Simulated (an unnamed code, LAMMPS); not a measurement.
# Free surface of ionic liquid ethylammonium methanesulfonate at 400 K (95 atoms): cheaper and dearer calculations compared

Aim: see how far forces, energy and gap of free surface of ionic liquid ethylammonium methanesulfonate at 400 K (95 atoms) move when the settings change, and what each change costs. A setting counts as converged where the r.m.s. difference of forces stays under 1 % of the r.m.s. force.

Program: the unnamed code. Level of theory: Kohn-Sham DFT, PBE+D3(BJ), PAW (set soft_2), plane waves. Results are calculated unless marked as measured.

## 1. Set-up

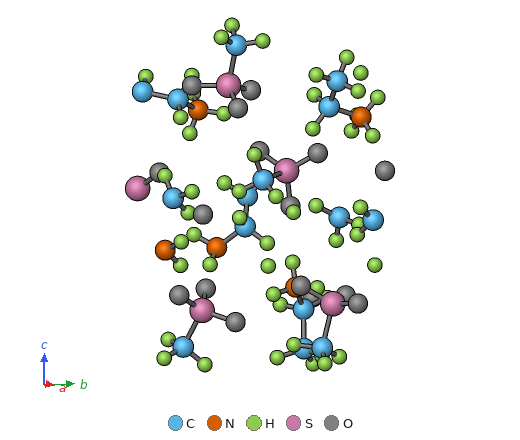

Start, viewed from the side, with the c axis up; carbon blue, nitrogen orange, hydrogen green, sulfur pink, oxygen grey. Bonds to atoms that aren't drawn are left out. Some periodic images of atoms are drawn too.

The cell holds 95 atoms: 15 C, 5 N, 55 H, 5 S and 15 O. Cell: a = 8.964 Å, b = 8.964 Å, c = 21.783 Å, α = 90.0°, β = 90.0°, γ = 90.0°. 5 ethylammonium, 5 methanesulfonate placed at random, at 1.24 g/cm³, as a film with 10 Å of vacuum; overlaps pushed apart, then 10 ps at 440 K with MMFF94 bonds, angles, torsions, charges and radii (Halgren, J. Comput. Chem. 17, 490 (1996)) in harmonic and 12-6 forms; charges of ions scaled by 0.8. Snapshot after 30 ps at 400 K and fixed volume. Vacuum lies along c.

What the set-up can't give: The network of contacts between molecules at the start is that of the classical potential that made the cell, and needn't be the one that DFT or experiment would give. Beside vacuum, support functions can miss their usual error bounds without a warning. Sampling is at Γ alone, for a cell whose shortest periodic width is 9 Å.

## 2. How the cell was made

A classical potential makes the cell.

This step: classical MD, MMFF94 bonds, angles, torsions, charges and radii (Halgren, J. Comput. Chem. 17, 490 (1996)) in harmonic and 12-6 forms; charges of ions scaled by 0.8 (LAMMPS 22 Jul 2025 - Update 4).

in.lmp reads:

```
# free surface of ionic liquid ethylammonium methanesulfonate
units real
atom_style full
boundary p p p
bond_style harmonic
angle_style harmonic
dihedral_style opls
improper_style harmonic
special_bonds lj 0 0 0.5 coul 0 0 0.75
read_data data.lmp
neigh_modify delay 0 every 1 check yes one 4000
comm_modify cutoff 12.0
timestep 0.5
thermo_style custom step time temp pe press density
thermo_modify norm yes
# push overlapping molecules apart
pair_style soft 2.6
pair_coeff * * 0.0
variable a equal ramp(1,60)
fix ad all adapt 1 pair soft a * * v_a
velocity all create 440 364498 mom yes dist gaussian
fix lim all nve/limit 0.03
fix lan all langevin 440 440 50 364499 zero yes
thermo 1000
run 3000 post no
unfix ad
pair_style lj/cut/coul/long 8.1
pair_modify mix arithmetic
pair_coeff 1 1 0.0678 3.3680   # C
pair_coeff 2 2 0.0721 3.3270   # N
pair_coeff 3 3 0.0216 2.5400   # H
pair_coeff 4 4 0.0100 1.2000   # H
pair_coeff 5 5 0.2681 3.4180   # S
pair_coeff 6 6 0.0763 3.0960   # O
# [... 18 lines left out ...]
compute msd all msd com yes
thermo 7500
fix md all nvt temp 400 400 100
run 30000 post no
print "== T400: mean square displacement over the hold $(c_msd[4]:%.2f) A^2"
unfix md
uncompute msd
write_dump all custom T400.dump id type xs ys zs modify sort id
```

Launch:

```bash
$ lmp -in in.lmp -log none -nocite
```

Numbers of over 12 decimals in the logs are rounded to 6 here.

What it wrote:

```text
LAMMPS (22 Jul 2025 - Update 4)
Reading data file ...
  orthogonal box = (0 0 0) to (8.96413 8.96413 21.78341)
  95 atoms
  orthogonal box = (0 0 0) to (8.96413 8.96413 21.78341)
  85 bonds
  150 angles
  135 dihedrals
WARNING: Bond/angle/dihedral extent > half of periodic box length
   Step          Time           Temp          PotEng         Press         Density
         0   0              440            0.44907747    -898.60795      0.66967712
      1000   500            441.15058      1.5413841      7105.5448      0.66967712
      2000   1000           400.02957      1.6818667      8624.6321      0.66967712
      3000   1500           500.99735      1.5622503      3968.696       0.66967712
WARNING: Bond/angle/dihedral extent > half of periodic box length
PPPM initialization ...
WARNING: System is not charge neutral, net charge = -0.0004
[... 33 lines left out ...]
WARNING: Bond/angle/dihedral extent > half of periodic box length
   Step          Time           Temp          PotEng         Press         Density
[... 4 lines left out ...]
WARNING: Bond/angle/dihedral extent > half of periodic box length
WARNING: Bond/angle/dihedral extent > half of periodic box length
   Step          Time           Temp          PotEng         Press         Density
[... 2 lines left out ...]
     30000   29000          400.80692     -3.9273662     -973.00688      0.66967712
     37500   36500          377.30475     -3.8144733      770.67244      0.66967712
     45000   44000          330.58199     -3.9727943     -8494.7197      0.66967712
     47000   46000          399.95108     -3.911664      -4633.5366      0.66967712
WARNING: Bond/angle/dihedral extent > half of periodic box length
== T400: mean square displacement over the hold 4.53 A^2
```

The input also reads data.lmp (atoms, bonds and types; not printed here).

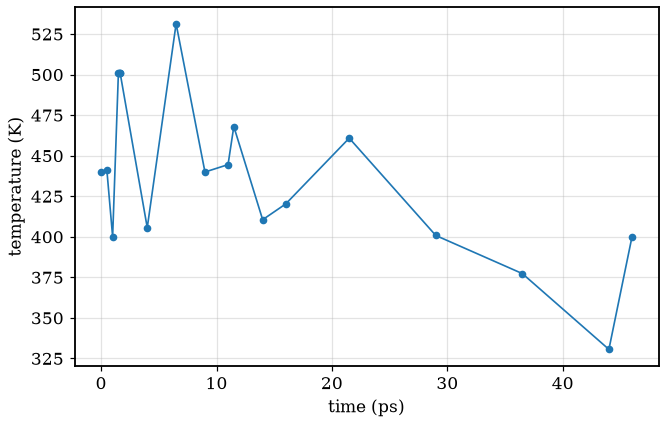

Temperature against time.

## 3. Plane-wave single point

The first run fixes the reference, at a cutoff of 420 eV.

input.yaml reads:

```yaml
crystal:
  lattice:
    - [8.96413, 0.0, 0.0]
    - [0.0, 8.96413, 0.0]
    - [0.0, 0.0, 21.78341]
  atoms:
    - { symbol: C, position: [0.02003, 0.52424, 0.50899] }
    - { symbol: C, position: [0.12537, 0.49419, 0.45608] }
    - { symbol: "N", position: [0.04771, 0.38534, 0.41845] }
    - { symbol: H, position: [0.04492, 0.60014, 0.54196] }
    - { symbol: H, position: [0.01977, 0.42463, 0.53226] }
    - { symbol: H, position: [0.91299, 0.54883, 0.48982] }
    - { symbol: H, position: [0.23096, 0.44924, 0.473] }
    - { symbol: H, position: [0.15368, 0.5859, 0.42686] }
    - { symbol: H, position: [0.95401, 0.43015, 0.39537] }
    - { symbol: H, position: [0.12095, 0.34127, 0.38927] }
    - { symbol: H, position: [0.01527, 0.29212, 0.4412] }
    - { symbol: C, position: [0.36421, 0.70461, 0.24211] }
    - { symbol: C, position: [0.32696, 0.70991, 0.31159] }
    - { symbol: "N", position: [0.44103, 0.65279, 0.35188] }
    - { symbol: H, position: [0.38549, 0.58331, 0.22681] }
    - { symbol: H, position: [0.4671, 0.76291, 0.23016] }
    - { symbol: H, position: [0.27201, 0.7635, 0.21429] }
    - { symbol: H, position: [0.23532, 0.62692, 0.31887] }
    - { symbol: H, position: [0.29031, 0.82115, 0.33149] }
    - { symbol: H, position: [0.415, 0.64472, 0.3956] }
    - { symbol: H, position: [0.48474, 0.54702, 0.34] }
    - { symbol: H, position: [0.53806, 0.72803, 0.35145] }
    - { symbol: C, position: [0.87264, 0.74902, 0.72112] }
    - { symbol: C, position: [0.75318, 0.73734, 0.67449] }
    - { symbol: "N", position: [0.71887, 0.88454, 0.65551] }
    - { symbol: H, position: [0.92552, 0.64658, 0.73286] }
    - { symbol: H, position: [0.82183, 0.80079, 0.7624] }
    - { symbol: H, position: [0.97093, 0.82074, 0.70443] }
    - { symbol: H, position: [0.6449, 0.69405, 0.69439] }
    - { symbol: H, position: [0.78076, 0.6606, 0.63594] }
    - { symbol: H, position: [0.62279, 0.86144, 0.62995] }
    - { symbol: H, position: [0.69941, 0.96133, 0.68981] }
    - { symbol: H, position: [0.79948, 0.91883, 0.62325] }
    - { symbol: C, position: [0.5604, 0.09174, 0.51179] }
    - { symbol: C, position: [0.60181, 0.96042, 0.47169] }
    - { symbol: "N", position: [0.69994, 0.02924, 0.42138] }
    - { symbol: H, position: [0.49583, 0.17092, 0.48526] }
    - { symbol: H, position: [0.66116, 0.15434, 0.52439] }
    - { symbol: H, position: [0.49061, 0.06951, 0.55123] }
    - { symbol: H, position: [0.50306, 0.91065, 0.44516] }
    - { symbol: H, position: [0.67218, 0.89102, 0.49509] }
    - { symbol: H, position: [0.73059, 0.94254, 0.39351] }
    - { symbol: H, position: [0.64265, 0.10787, 0.3938] }
    - { symbol: H, position: [0.79798, 0.07989, 0.43722] }
    - { symbol: C, position: [0.25001, 0.01982, 0.6973] }
    - { symbol: C, position: [0.31734, 0.16148, 0.68395] }
    - { symbol: "N", position: [0.19922, 0.27409, 0.66376] }
    - { symbol: H, position: [0.14235, 0.0553, 0.72276] }
    - { symbol: H, position: [0.31875, 0.96294, 0.72908] }
    - { symbol: H, position: [0.22625, 0.96414, 0.65339] }
    - { symbol: H, position: [0.41524, 0.15355, 0.6534] }
    - { symbol: H, position: [0.37155, 0.21159, 0.72673] }
    - { symbol: H, position: [0.17338, 0.24234, 0.62214] }
    - { symbol: H, position: [0.10365, 0.27165, 0.69244] }
    - { symbol: H, position: [0.25214, 0.37612, 0.65772] }
    - { symbol: C, position: [0.82711, 0.69217, 0.24862] }
    - { symbol: S, position: [0.86312, 0.73121, 0.3269] }
    - { symbol: O, position: [0.73152, 0.81426, 0.34011] }
    - { symbol: O, position: [0.99767, 0.81485, 0.32853] }
    - { symbol: O, position: [0.86442, 0.59129, 0.35895] }
    - { symbol: H, position: [0.92732, 0.68354, 0.22183] }
    - { symbol: H, position: [0.75552, 0.58254, 0.25357] }
    - { symbol: H, position: [0.74725, 0.78336, 0.23176] }
    - { symbol: C, position: [0.60978, 0.4769, 0.54397] }
    - { symbol: S, position: [0.45611, 0.60976, 0.55818] }
    - { symbol: O, position: [0.34008, 0.5137, 0.59172] }
    - { symbol: O, position: [0.41745, 0.63494, 0.49506] }
    - { symbol: O, position: [0.52556, 0.73308, 0.58987] }
    - { symbol: H, position: [0.55393, 0.38322, 0.52335] }
    - { symbol: H, position: [0.69932, 0.51486, 0.51563] }
    - { symbol: H, position: [0.6548, 0.42957, 0.58922] }
    - { symbol: C, position: [0.1075, 0.91082, 0.47114] }
    - { symbol: S, position: [0.02454, 0.04293, 0.52336] }
    - { symbol: O, position: [0.15118, 0.11337, 0.55273] }
    - { symbol: O, position: [0.9337, 0.94625, 0.56243] }
    - { symbol: O, position: [0.94374, 0.146, 0.48685] }
    - { symbol: H, position: [0.03897, 0.91119, 0.43025] }
    - { symbol: H, position: [0.20953, 0.97632, 0.45978] }
    [... 11 atom lines left out ...]
    - { symbol: O, position: [0.678, 0.40952, 0.70357] }
    - { symbol: O, position: [0.7245, 0.14132, 0.7129] }
    - { symbol: O, position: [0.91284, 0.30566, 0.67453] }
    - { symbol: H, position: [0.94834, 0.22613, 0.80041] }
    - { symbol: H, position: [0.91637, 0.41337, 0.7933] }
    - { symbol: H, position: [0.76336, 0.30936, 0.81946] }
kpoints:
  mp_grid: { grid: [1, 1, 1] }
hamiltonian:
  xc: pbe
  dispersion: d3bj
scf:
  occupations: { method: fixed }
output:
  forces: true
  populations: true
  dos:
    method: { smearing: { sigma: 0.08 } }
    de: 0.1
    projected: { site_lists: { C: [C], H: [H], "N": ["N"], O: [O], S: [S] } }
  eigenvalues: true
  write_density: true
  write_potential: true
  volumetric_format: npy
  elf: true
```

Launch:

```bash
$ dft run input.yaml --threads 4 --pin off --max-ram 8192MiB --backend cpu --events-out ev --progress --plain --runs-dir out
```

What it wrote:

```text
Engine: dft, aarch64-unknown-linux-gnu
Pseudopotentials: kind: paw
Pseudopotential: C, paw, valence charge 4, recommended cutoff 420 eV (normal), C.paw
Pseudopotential: N, paw, valence charge 5, recommended cutoff 420 eV (normal), N.paw
Pseudopotential: H, paw, valence charge 1, recommended cutoff 420 eV (normal), H.paw
Pseudopotential: S, paw, valence charge 6, recommended cutoff 420 eV (normal), S.paw
Pseudopotential: O, paw, valence charge 6, recommended cutoff 420 eV (normal), O.paw
[... 5 lines on functional and potentials left out ...]
Crystal: 95 atoms, lattice volume = 1750.420 Å³
Basis set: ecut = 420 eV, 34105 PW (Γ), exchange–correlation on 120×120×300 points (8 copies of the dense FFT grid, shifted against one another)
Bands: 225, of which v1, the nominal top of the filled ones, is band 130 counted from 1 (129 counted from 0)
Symmetry: 1 space group operations
Space group: P1 (ITA 1), of the structure as read, at distance tolerance 1.2e-4 Å
k-points: 1
[... 11 lines on functional and potentials left out ...]
Initial density: superposition of atomic densities (neutral atoms: chi_scale 0, normalization atom), corrected by the library's trained network
Initial wavefunctions: pseudopotential atomic-orbital guess
Functional: x = pbe(κ = 0.804, μ = 0.219515), c = pbe(β = 0.066725)
SCF iter   1: F=—  HF=-19587.660668 eV  |F-HF|=—  |Δ(HF+E_count)|=         —  Δρ=3.73e-3  dr2=3.64e-1  ethr=1.77e-3  ⟨swp⟩=5.0  Hψ=852  notcnv=0  defer=93
preconditioner: auto → Resta (q_TF=auto, 1.985 Å⁻¹)  ε∞=1.9  [insulator: Δε(μ)=4.386 eV  Ē_g=15.075 eV  n_scr=220 (ndim 8)  ℏωp=14.0 eV  f_vac=0.515  ε∞_Penn≈1.9  vacuum switching on, ρ_ref=1.6e-2 e/Å³]
SCF iter   2: F=—  HF=-19587.541424 eV  |F-HF|=—  |Δ(HF+E_count)|=   1.19e-1  Δρ=2.02e-3  dr2=5.72e-2  ethr=1.40e-4  ⟨swp⟩=2.0  Hψ=339  notcnv=0  defer=93
SCF iter   3: F=—  HF=-19587.550524 eV  |F-HF|=—  |Δ(HF+E_count)|=   9.10e-3  Δρ=8.61e-4  dr2=1.23e-2  ethr=2.20e-5  ⟨swp⟩=2.0  Hψ=265  notcnv=0  defer=93
SCF iter   4: F=—  HF=-19587.554411 eV  |F-HF|=—  |Δ(HF+E_count)|=   3.89e-3  Δρ=3.36e-4  dr2=1.47e-3  ethr=4.72e-6  ⟨swp⟩=3.0  Hψ=259  notcnv=0  defer=93
SCF iter   5: F=—  HF=-19587.554583 eV  |F-HF|=—  |Δ(HF+E_count)|=   1.72e-4  Δρ=1.37e-4  dr2=2.39e-4  ethr=5.67e-7  ⟨swp⟩=2.0  Hψ=266  notcnv=0  defer=93
SCF iter   6: F=—  HF=-19587.554583 eV  |F-HF|=—  |Δ(HF+E_count)|=   2.07e-8  Δρ=4.08e-5  dr2=1.98e-5  ethr=9.20e-8  ⟨swp⟩=2.0  Hψ=266  notcnv=0  defer=93
SCF iter   7: F=—  HF=-19587.554304 eV  |F-HF|=—  |Δ(HF+E_count)|=   2.79e-4  Δρ=1.47e-5  dr2=2.41e-6  ethr=7.62e-9  ⟨swp⟩=2.0  Hψ=351  notcnv=0  defer=92
SCF iter   8: F=—  HF=-19587.554305 eV  |F-HF|=—  |Δ(HF+E_count)|=   1.14e-6  Δρ=4.67e-6  dr2=2.43e-7  ethr=9.27e-10  ⟨swp⟩=2.0  Hψ=263  notcnv=0  defer=92
SCF iter   9: F=-19587.554305 eV  HF=-19587.554305 eV  |F-HF|=5.23e-9  |Δ(HF+E_count)|=   1.92e-7  Δρ=2.01e-6  dr2=4.84e-8  ethr=3.85e-11  ⟨swp⟩=24.0  Hψ=2377  notcnv=0
SCF 1 converged in 9 iterations: F = -19587.554305 eV  dr2 = 4.84e-8
  greatest PAW one-centre occupation: 0.880 electrons in one spin orbital (limit 2), on the O atom at site 58 (counted from 0), in its partial waves of l = 0
WARN: The output density's exchange-correlation potential varies sharply where the density is thin. Do not read a vacuum level from v_tot or v_xc, or from such a field of the output density. On a cell that repeats whose density bears no net charge and no dipole along the vacuum's axis use v_es (v_loc + v_h of the components); [...]
SCF converged after 9 iterations
Free energy (F): -19587.554305 eV
Harris-Foulkes:  -19587.554305 eV  (|F-HF|=5.23e-9)
Internal energy: -19587.554305 eV  (E = F + TS)
E sigma→0 (E₀):  -19587.554305 eV
Fermi energy:    -2.483019 eV
--- Per-component energies (eV) ---
  E_band       = -2630.815177
  E_kinetic    = 6049.643094
  E_local      = -76075.111832  (includes V_loc(G=0)·N_el)
  E_nonlocal   = 1583.546213
  E_hartree    = 35201.516032
  E_xc         = -3118.213955
  E_vxc        = -3774.973761  (∫ρ·V_xc dr)
  E_paw        = -7546.260030  (= ΣΔE_a)
  E_vpaw       = -816.917223  (= ΣTr[D̂ρ^β])
  E_aug_tail   = -0.035490  (compensation charges beyond the density's cutoff)
  E_ewald      = 24321.731920
  E_disp       = -4.370258  (pairwise vdW)
  E_smearing   = -0.000000  (= −TS)
  E_closure    = -0.000000  (closes the sum)
  Σ components = -19587.554305   (vs F -19587.554305, Δ=0.00e0)
--- Forces (eV/Å), atoms counted from 1 ---
  atom   1  C      0.05171066    -0.22090828    -2.70128904
  atom   2  C      0.08459205     0.24153836     1.27655523
  atom   3  N     -1.30964375    -0.00007545    -0.72102900
  atom   4  H      1.17252649     2.57026660     1.82257593
  atom   5  H     -0.61168391    -2.44693983     1.42412623
  atom   6  H     -0.90995575     0.19753771    -0.13185342
  atom   7  H     -0.02412752    -0.25885580    -0.09397006
  atom   8  H     -0.05862672     0.87360426    -0.39271665
  atom   9  H      0.85012244     0.14884037     0.24347274
  atom  10  H      1.17902709    -0.33318827    -1.78336390
  atom  11  H     -0.53882505    -0.51550907     1.21754677
  atom  12  C     -0.36731662    -0.34388824    -0.36901260
  atom  13  C     -2.25971856    -0.22375292    -0.42024835
  atom  14  N      4.46457366     0.86127364    -1.22094835
[...]
atom  94  H      0.35588932     1.16673250    -0.30943812
  atom  95  H      1.54271036    -0.32060764    -0.82268409
  max |Σ_I F_I| component: 8.40e-5 eV/Å
--- Band table (eV) ---
  k-point 0: bands = ["-25.7010", "-25.4315", "-24.9932", "-24.8500", [... 209 levels ...], "7.1742", "7.2479", "7.3018", "7.3225", "7.3944", "7.4510", "7.4711", "7.4732", "7.5232", "7.6364", "7.6513", "7.7295"]
--- Löwdin populations: 95 sites ---
  site symbol       q [e]
     0      C      4.5029
     1      C      4.1546
     2      N      5.3645
[...]
94      H      0.8028
  spilling = 0.019050 (of n_electrons = 260.000000)
```

It took 13 s on 4 threads of Arm Neoverse V2, shared host; peak memory 1.6 GiB.

The program notes that the exchange-correlation potential is rough where the density is thin.

Read from the output:

| Property | Result |
| --- | --- |
| free energy | -19587.5543 eV |
| free energy per atom | -206.1848 eV/atom |
| SCF cycles | 9 |
| r.m.s. force component | 1.226 eV/Å |
| longest force | 5.411 eV/Å |
| Fermi energy | -2.483 eV |
| gap (highest filled to lowest empty level) | 4.181 eV |
| spilling of the projection | 0.01905 |

The r.m.s. force component of 1.2 eV/Å sets the scale for the differences below.

(Part 1 of 4 ends here.)

[Logs are printed without paths, hosts, clocks, repeated set-up lines and the standing remarks that a program may print on its own settings, such as how far it seeks lower states.]

[Hosts, paths, dates, database ids (printed as entryN), source tags and the programs' standing remarks are cut or masked in the printed files.]

[The MMFF94 radii named for the starting cell were scaled by 0.96; in molecules described by MMFF94, hydrogen bound to N, O or S took a small fixed 12-6 site in their place.]
